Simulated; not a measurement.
In doubt: masses and optical values from hybrid runs of this build are listed as unsure (in some of the runs), which bears on the screening that GW takes from such a start.

Consider Al2O3 (Corundum).

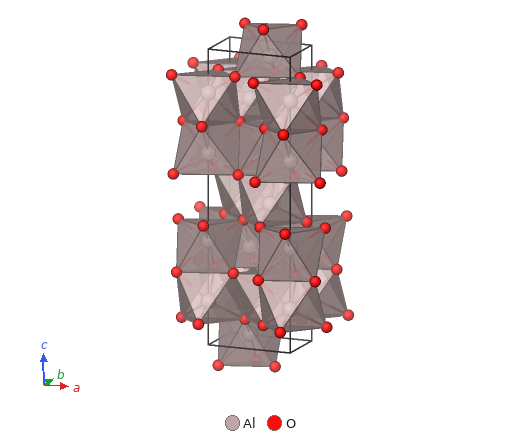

The structure (aluminium light grey, oxygen red). Some periodic images of atoms are drawn too.

```
Al O
1.0
     2.38025    1.37424    4.33187
    -2.38025    1.37424    4.33187
     0.00000   -2.74848    4.33187
Al O
4 6
Direct
  0.35216 0.35216 0.35216
  0.14784 0.14784 0.14784
  0.64784 0.64784 0.64784
  0.85216 0.85216 0.85216
  0.55668 0.94332 0.25000
  0.25000 0.55668 0.94332
  0.94332 0.25000 0.55668
  0.44332 0.05668 0.75000
  0.75000 0.44332 0.05668
  0.05668 0.75000 0.44332
```

The cell and positions come from the Crystallography Open Database and are kept as given unless a step says otherwise. PAW set soft_2, made with PBE.

Gaps computed with an electronic-structure code without a self-energy: HSE06 8.08 eV, r2SCAN 7.11 eV and PBE0 8.83 eV.

Question: What gap should G0W0 on HSE06 give (4×4×4 mesh, 466 empty bands, screening to 180 eV, default PAW files)?

About 9.77 eV: on its mesh the run moves the gap from 8.08 eV by +1.69 eV. Among the scalar-relativistic levels given, PBE0 is nearest (−0.94 eV). Bands and cutoff are finite, so the gap is not at the basis limit. The miss can reach some tenths of an eV and take either sign; the mesh is an error of its own.

Wall times in the study that this comes from, which may hold more runs than are used here (Al2O3, 10 atoms), all on 1 × NVIDIA H100 80GB HBM3 (shared by up to 6 runs) with 3 threads of AMD EPYC 7R13 (Zen 3), shared host:

| run | level | k-mesh | cutoff | empty bands | screening cutoff | frequencies | wall time |
| --- | --- | --- | --- | --- | --- | --- | --- |
| SCF and bands | HSE06 | 4×4×4 | 420 eV | – | – | – | 17 s |
| SCF and bands | r2SCAN | 6×6×6 | 500 eV | – | – | – | 5.3 s |
| G0W0 | HSE06 | 4×4×4 | 420 eV | 466 | 180 eV | contour deformation | 58 s |
| SCF and bands | PBE0 | 4×4×4 | 420 eV | – | – | – | 19 s |

[Paths, hosts, dates, memory and timing lines, banners, echoed tables and standing remarks are left out of the program output.]

[Logs are printed without paths, hosts, clocks, repeated set-up lines and the standing remarks that a program may print on its own settings, such as how far it seeks lower states.]

[Runs of the session that timed out or met a known fault of the program may be left out.]

[Cells called generated may have been cut or substituted from an entry of the Crystallography Open Database or the Materials Project.]

[Hosts, paths, dates, database ids (printed as entryN), source tags and the programs' standing remarks are cut or masked in the printed files.]
